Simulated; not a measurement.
# Simulated emission lines of 1T-CdBr₂ monolayer

1T-CdBr₂ monolayer; a = 4.018 Å in the plane. Computed with PBEsol (a plane-wave cutoff of 420 eV and 6 × 6 × 1 k-points). Each emission line was made from the density of states around the emitting atom, broadened by 0.3 eV (Gaussian, full width) and by the core hole's lifetime, without transition matrix elements; energies count from the valence-band top, not from the core level.

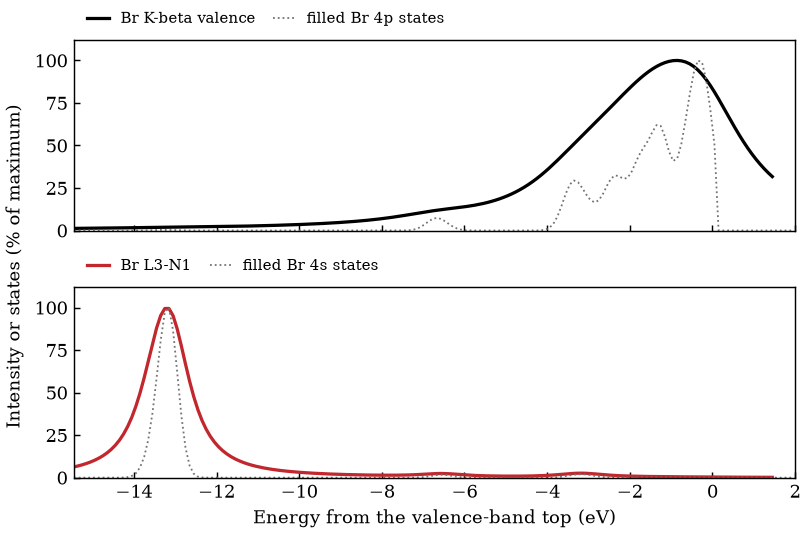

Maxima of at least 15 % of a line's height: Br K-beta valence at −0.9 eV; Br L3-N1 at −13.2 eV. Each line shows only some of the states around its own atom: Br K-beta valence the p states of Br; Br L3-N1 the s states of Br.

Measured cost: 2.3 s on 8 threads of Arm Neoverse V2, shared host (SCF, states at listed k-points, fields at the nuclei and DOS, PBEsol, CdBr2, 3 atoms, k-mesh 6×6×1, cutoff 420 eV).
